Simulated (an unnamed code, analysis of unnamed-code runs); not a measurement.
# Charge state −1 of Mn_B in BP (F-43m), part 2 of 2

One charge state (−1) of a substitutional impurity in BP (F-43m), run in a cell of 64 host atoms with 1 B taken out and 1 Mn put in.

unnamed code; plane-wave PAW DFT, PBE+U (2 eV); relaxation and single points of a defect supercell at fixed charge in a uniform background.

So far: The structure; Relaxing the atoms, PBE+U (2 eV).

## (2) Relaxing the atoms, PBE+U (2 eV) (continued)

Level of this step: plane-wave PAW DFT, PBE+U; relaxation of all atoms of a defect supercell at fixed charge in a uniform background (unnamed code).

The steps of the relaxation:

```
step  energy less that of the first step (eV)  largest force component (eV/Å)
   1                                   0.0000                          4.6037
   2                                  -3.6778                          1.5258
   3                                  -4.3480                          0.1045
   4                                  -4.3554                          0.0157
   5                                  -4.3555                          0.0011
```

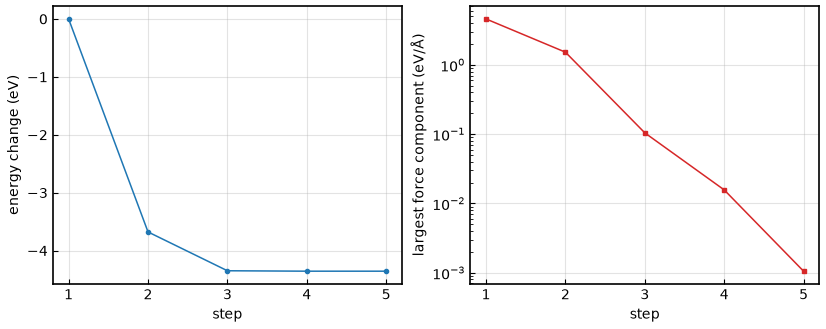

Energy and largest force along the relaxation.

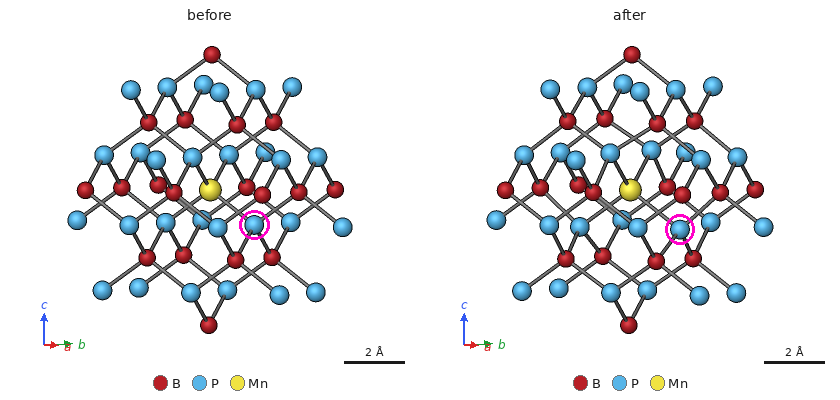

Before and after: the atoms that start within 5 Å of the centre. P53, which moves most, is ringed if it is among them.

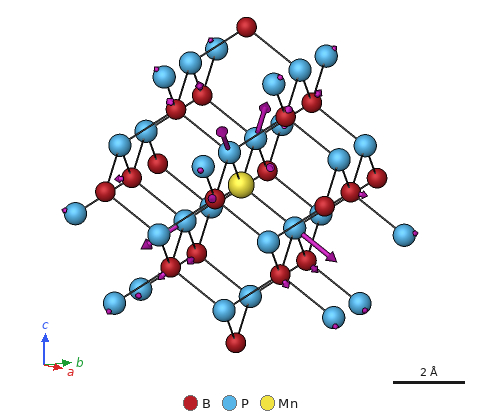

Displacements in the relaxation from the typed sites near the centre, exaggerated, the mean shift taken out; the longest in the cell stands for 0.26 Å.

The atoms that moved most (Å, from the sites as typed, ahead of the random displacement, the mean shift of all atoms taken out):

```
atom      dx      dy      dz  length
 P53   0.150  -0.150  -0.150   0.259
 P31  -0.149   0.149  -0.149   0.259
  P8  -0.149  -0.149   0.149   0.259
 P46   0.149   0.149   0.149   0.258
 B51   0.039  -0.039  -0.008   0.055
 B27  -0.039   0.039  -0.008   0.055
 B50   0.008  -0.039  -0.039   0.055
 B60   0.039  -0.008  -0.039   0.055
```

The largest force component ends at 0.0011 eV/Å, within the tolerance of 0.01 eV/Å. The energy fell by 4.36 eV, counted from the randomly displaced start.

Neighbours of Mn57 at the end:

```
atom  distance (Å)
 P53         2.228
 P31         2.228
 P46         2.228
  P8         2.228
 B50         3.270
 B60         3.270
 B28         3.271
 B51         3.271
 B58         3.271
 B19         3.271
 B59         3.271
 B34         3.271
 B44         3.271
 B27         3.271
 B42         3.271
 B12         3.271
```

## (3) Single point on the relaxed structure

Defect states can disperse in a cell of this size, so the energy is taken again at a 2×2×2 shifted mesh, on the relaxed structure. This run also reports how far each state near the gap is spread, and the spin density at the nuclei.

The sampling is now a 2×2×2 shifted mesh.

The input, qm1_M5.point/input.yaml:

```yaml
crystal:
  checkpoint: "../qm1_M5.relax_smeared.run"
  host: checkpoint
total_charge: -1
basis:
  ecutwfc: 420
  xc_grid: 2
hamiltonian:
  xc: pbe
  hubbard: { sites: [{ species: Mn, l: d, u_eff: 2.0 }] }
kpoints:
  mp_grid: { grid: [2, 2, 2], shift: [0.5, 0.5, 0.5] }
magnetization:
  spin_polarized: true
  initial_magnetization: 5
  spin_locking: { lock_magnetization: hard }
scf:
  occupations: { method: fermi_dirac, width: 0.01 }
  max_iter: 100
output:
  forces: true
  eigenvalues: true
  charged_corrections:
    epsilon: 9.16
    static_epsilon: 9.26
    defect_position: [0.5, 0.5, 0.5]
  eigenstates: { localisation: true }
  populations: true
  efg: {}
checkpoint:
  read: "../qm1_M5.relax_smeared.run"
  write: "../qm1_M5.point.run"
  compress: false
  write_wavefunctions: false
  write_every: 100000
```

Launch:

```bash
dft run input.yaml --threads 4 --pin off --max-ram 7536MiB --backend cpu --events-out ev --progress --plain --runs-dir out
```

Numbers of over 12 decimals in the logs are rounded to 6 here.

Output:

```text
[...]
Warning: at least one further symmetry operation maps every atom of the structure, as the run holds it, onto an atom to within 2.65e-5 (fractional), and is not used: no operation is sought that the atoms, as the run holds them, miss by more than 2.00e-5, [...]
crystal.checkpoint: the structure is that of <dir>, a `relax` run, at its step 5: its result, under pbe at a charge of -1 e; 64 atoms read, 1 with a starting moment; crystal.structure_sha256 for this input is
[...]
Crystal: 64 atoms, lattice volume = 752.779 Å³
Basis set: ecut = 420 eV, 14771 PW (Γ), exchange–correlation on 128×128×128 points (8 copies of the dense FFT grid, shifted against one another)
Bands: 201, of which v1, the nominal top of the filled ones, is band 135 counted from 1 (134 counted from 0)
Symmetry: 1 space group operations
[...]
k-points: 4 of 8 (time reversal used)
[...]
Starting moments: Σ|m| = 5 μB on 1 of 64 sites; this step starts from the density that it was given
[...]
iter 1 solved again at ethr=3.49e-5 eV; its pass at ethr=3.10e-3 eV (dr2=9.38e-2 eV) is discarded
[...]
SCF iter   8: F=-32926.445036 eV  HF=-32926.445036 eV  |F-HF|=5.35e-8  |Δ(HF+E_count)|=   1.90e-7  Δρ=1.78e-6 (↑1.78e-6 ↓1.19e-6)  dr2=7.31e-8  dr2_m=2.52e-9  M=5.000 μB ∫|m|=5.153 μB  ethr=3.72e-11  ⟨swp⟩=10.5  Hψ=6385  notcnv=0
SCF 1 converged in 8 iterations: F = -32926.445036 eV  dr2 = 7.31e-8
[...]
SCF converged after 8 iterations
Stability checked in part: among states of this total moment the steps that led to this state did not find it unstable. No probe was made; neither looks for a lower state of another moment (fixed_total_moment; see scf.lower_state_search)
Magnetization: 5.0000 μB (137.0000 up, 132.0000 down)
Absolute magnetization: 5.1542 μB (∫|ρ↑−ρ↓|, with the PAW one-centre terms)
[...]
Per-site moments (μB) at R_I (Å): [(0.0009105, 0.814149), (-0.000737935, 0.811802), (-0.000737399, 0.811797), [... 61 left out ...]
Free energy (F): -32926.445036 eV
[...]
Internal energy: -32926.445036 eV  (E = F + TS)
E sigma→0 (E₀):  -32926.445036 eV
Fermi energy:    10.479964 (↑ 10.569805, ↓ 9.995014) eV
[...]
--- Forces (eV/Å), atoms counted from 1 ---
  atom   1  B     -0.00052746     0.00037524     0.00093563
  atom   2  B      0.02752156     0.00780042    -0.00779937
  [... 5 atoms left out ...]
  atom   8  P      0.10219603     0.10192586    -0.10192918
  [... 22 atoms left out ...]
  atom  31  P      0.10204025    -0.10223574     0.10260008
  [... 10 atoms left out ...]
  atom  42  B      0.00765753     0.03703451     0.03674973
  [... 1 atom left out ...]
  atom  44  B      0.03663529     0.00849996     0.03692834
  [... 1 atom left out ...]
  atom  46  P     -0.10113455    -0.10113592    -0.10149740
  [... 6 atoms left out ...]
  atom  53  P     -0.10342950     0.10353434     0.10290160
  [... 3 atoms left out ...]
  atom  57  Mn    -0.00048360     0.00026928     0.00089355
  atom  58  B     -0.00853521     0.03657181    -0.03770260
  atom  59  B      0.03696707     0.03676430     0.00830622
  atom  60  B      0.03688299    -0.00859874    -0.03712315
  [... 4 atoms left out ...]
  max |Σ_I F_I| component: 1.30e-6 eV/Å
--- PAW observables at the nuclei: V_zz in 10²¹ V/m², potentials from the cell's mean, atoms counted from 1 ---
  [... 14 lines on atoms farther from the defect left out ...]
  atom   8  P  V_zz =    -7.827868   η = 0.0001   by run symmetry: allowed
            electrostatic potential = -1496.746374 V   contact ρ = 16015.152121 e/Å³   contact ρ_s (e/Å³): all electrons -0.448838, valence -0.441218
  [... 44 lines on atoms farther from the defect left out ...]
  atom  31  P  V_zz =    -7.829109   η = 0.0001   by run symmetry: allowed
[...]
atom  42  B  V_zz =    -0.161045   η = 0.6631   by run symmetry: allowed
[...]
atom  44  B  V_zz =    -0.160724   η = 0.6633   by run symmetry: allowed
[...]
atom  46  P  V_zz =    -7.827688   η = 0.0001   by run symmetry: allowed
[...]
atom  53  P  V_zz =    -7.831438   η = 0.0002   by run symmetry: allowed
[...]
atom  57  Mn V_zz =    -0.009590   η = 0.5935   by run symmetry: allowed
[...]
atom  58  B  V_zz =    -0.160614   η = 0.6626   by run symmetry: allowed
[...]
atom  59  B  V_zz =    -0.160697   η = 0.6637   by run symmetry: allowed
[...]
atom  60  B  V_zz =    -0.160369   η = 0.6621   by run symmetry: allowed
[...]
--- Charged-cell corrections in eV (Makov–Payne, q = -1.000 e, ε = 9.160 of the electrons, 9.260 with the ions) ---
[...]
E_corr1          = +0.245156  (monopole, q²α_M/2εL)
  F Makov-Payne    = n/a  (the rows are of the electrons' constant alone; dft place-levels tells what screens the charge)
[...]
--- Band table (eV; the first three rows and the last of 8) ---
[...]
[... further k-points left out ...]
Occupation matrices written to <dir>
--- Löwdin populations: 64 sites ---
  site symbol       q [e]    m [muB]
     0      B      3.6880     0.0024
     1      B      3.6899    -0.0010
  [... 5 atoms left out ...]
     7      P      4.6682     0.0809
  [... 22 atoms left out ...]
    30      P      4.6682     0.0809
  [... 10 atoms left out ...]
    41      B      3.6980     0.0177
  [... 1 atom left out ...]
    43      B      3.6980     0.0177
  [... 1 atom left out ...]
    45      P      4.6682     0.0810
  [... 6 atoms left out ...]
    52      P      4.6682     0.0809
  [... 3 atoms left out ...]
    56     Mn     14.1776     3.9696
    57      B      3.6980     0.0176
    58      B      3.6980     0.0176
    59      B      3.6980     0.0176
  [... 4 atoms left out ...]
  spilling = 0.008382 (of n_electrons = 269.000000)
```

Run time: 78 s. Hardware: 4 threads of Arm Neoverse V2, shared host; peak memory 3.5 GiB.

Under PBE+U (2 eV) at a 2×2×2 shifted mesh the largest force component on this structure is 0.10 eV/Å, so it isn't at rest in these settings.

States next to the filling edge at the first k-point, on the run's own zero (eigenstates.tsv). The participation number counts the atoms that a state is spread over, of 64; bands count from 0.

```
spin  band  energy (eV)  occupation  participation  largest share on  share
down   126        8.186        1.00           54.4                B9   0.03
down   127        8.436        1.00            8.7                P8   0.27
down   128        8.508        1.00           34.6               P46   0.08
down   129        8.508        1.00           34.6              Mn57   0.08
down   130        9.053        1.00           28.7              Mn57   0.13
down   131        9.053        1.00           28.6              Mn57   0.13
down   132       10.937        0.00           36.9              Mn57   0.12
down   133       10.937        0.00           36.9              Mn57   0.12
down   134       11.146        0.00           56.0              Mn57   0.05
down   135       11.328        0.00           14.0              Mn57   0.25
down   136       11.447        0.00           16.0              Mn57   0.23
  up   131        8.174        1.00           54.5                B9   0.03
  up   132        8.707        1.00           55.3              Mn57   0.03
  up   133        8.707        1.00           55.3              Mn57   0.03
  up   134        9.427        1.00            7.8              Mn57   0.27
  up   135       10.023        1.00           10.6              Mn57   0.22
  up   136       10.023        1.00           10.6              Mn57   0.22
  up   137       11.118        0.00           59.0                B2   0.02
  up   138       11.118        0.00           59.0                B4   0.02
  up   139       11.129        0.00           60.2               P64   0.03
  up   140       11.607        0.00           61.6               P24   0.02
  up   141       11.607        0.00           61.6               P16   0.02
```

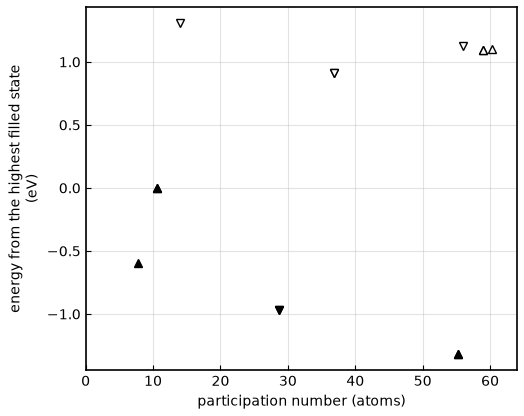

States next to the filling edge at the first k-point: energy against spread. Filled marks are occupied, open marks empty; triangles up and down are the spins.

Under PBE+U (2 eV) at the first k-point of a 2×2×2 shifted mesh, the highest filled state is spin up, spread over 11 of 64 atoms, and the lowest empty one, 0.91 eV above it, is spin down, spread over 37 of 64 atoms.

Löwdin populations of the atoms near the centre, and their excess over far atoms of the same element, which can also hold differences between inequivalent host sites (the log counts sites from 0):

```
atom  distance from the centre (Å)  electrons  excess
Mn57                          0.00     14.178       -
 P46                          2.23      4.668   0.414
 P53                          2.23      4.668   0.414
 P31                          2.23      4.668   0.414
  P8                          2.23      4.668   0.414
 B59                          3.27      3.698  -0.002
 B60                          3.27      3.698  -0.002
 B58                          3.27      3.698  -0.002
```

The largest moments in the atoms' spheres: Mn57 3.43, B33 0.01, B9 0.01, B17 0.01, B42 0.01, B27 0.01 μB.

Contact couplings A = (2/3) μ0 ge μB gN μN ρs / (2S h), for each element's most abundant magnetic isotope:

```
atom  isotope  distance from the centre (Å)  contact spin density (e/Å³)  A (MHz)
Mn57     55Mn                          0.00                        -1.58    -51.8
 P53      31P                          2.23                       -0.449    -24.1
 P31      31P                          2.23                       -0.449    -24.1
  P8      31P                          2.23                       -0.449    -24.1
 P46      31P                          2.23                       -0.449    -24.1
 P54      31P                          4.98                        0.183      9.8
 P56      31P                          4.98                        0.183      9.8
 P30      31P                          4.99                        0.183      9.8
  P6      31P                          4.99                        0.183      9.8
 P32      31P                          4.98                        0.183      9.8
```

From the caveats of place-levels on the PBE+U (2 eV) run of this state at a 2×2×2 shifted mesh, each cut to its opening words:

- charge −1 (5 μB): it parts from the run at its places by a charge that spreads by about 2 Å along one vector (1.6 Å or more is wide), by its potential at epsilon 9.16, taken for [...]
- charge −1 (5 μB): its alignment with the host at atomic sites is doubtful: the mean over the far sites moves by -0.1179 eV from their farther parts to their nearer, more than [...]

## (4) What came out

| Property | Result |
| --- | --- |
| charge | −1 |
| total moment | 5.00 μB, locked in the input |
| energy gained in the first finished relaxation of this state as set up | 4.36 eV, from the randomly displaced start |
| largest displacement from the ideal sites | 0.26 Å |
| neighbours of Mn57 | P 2.23, P 2.23, P 2.23, P 2.23, B 3.27, B 3.27, B 3.27, B 3.27, B 3.27, B 3.27, B 3.27, B 3.27, B 3.27, B 3.27 Å |
| move of Mn57 off its site | 0.00 Å |
| highest filled state at the first k-point | spin up, spread over 11 of 64 atoms |
| lowest empty state at the first k-point | 0.91 eV above it, spin down, spread over 37 of 64 atoms |
| largest moment in an atom's sphere | 3.43 μB on Mn57 |

In words: At charge −1 the cell relaxes by 4.36 eV from its start (a figure that depends in part on that start) in its first finished relaxation; after the last one (PBE+U (2 eV)) atoms stand up to 0.26 Å from the ideal sites; at the first k-point the highest filled state is spread over 11 of 64 atoms and the lowest empty one lies 0.91 eV above it. place-levels (PBE+U) holds charge −1 at 5 μB, and puts (0/−1) at 0.80 eV above the valence top, with a gap of 1.25 eV. The energy fell by 4.356 eV from the randomly displaced start; against the sites as typed, P53 ends farthest off, by 0.26 Å, once the mean shift is taken out. Against a neutral run at the same places, place-levels reads the difference in charge as wide (2.04 Å where it is widest against the cell, wide from 1.58 Å); the carrier so read can be that of either run. Limits: the impurity's levels and spin depend on the U chosen (Mn d 2.0 eV); force components of up to 0.10 eV/Å remain in a run at the final settings.

[Logs are printed without paths, hosts, clocks, repeated set-up lines and the standing remarks that a program may print on its own settings, such as how far it seeks lower states.]

[Hosts, paths, dates, database ids (printed as entryN), source tags and the programs' standing remarks are cut or masked in the printed files.]

[A defect's name tells the site on which it was built; relaxed atoms can leave that site.]

[For some hosts the program warned that the k-mesh of the response run may be too coarse for force constants and the static dielectric constant; such warnings are not shown here.]
